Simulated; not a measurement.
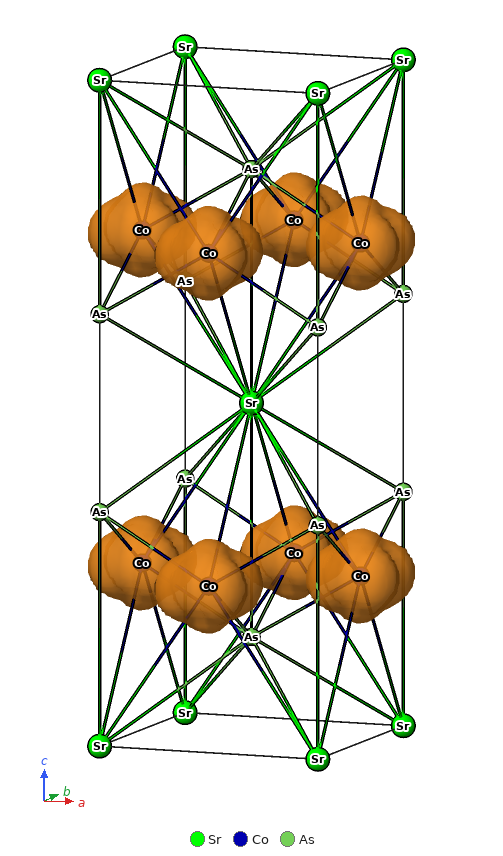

SrCo₂As₂. Isosurface of the spin density at +0.04 e/Å³ (orange), seen slightly off an axis. Sticks mark near contacts.

Space group I4/mmm; a structure from a database of computed crystals, not necessarily the ambient phase; spin-polarised.

Method: DFT PBEsol, plane waves, PAW.

Question: Which atoms carry the moments, and with what signs?

Answer: The spin density sits on Co: +0.5 μB (×4) in one cell of 10 atoms: parallel moments (a ferromagnetic arrangement) in this solution. The cell of the calculation (5 atoms) carries 1.1 μB of net spin moment.

Timing: the run behind this (5 atoms in its input) took 2.2 min on one thread of Intel Xeon at 2.5 GHz (Skylake/Cascade Lake). The host was shared with other jobs. The program was a development build.
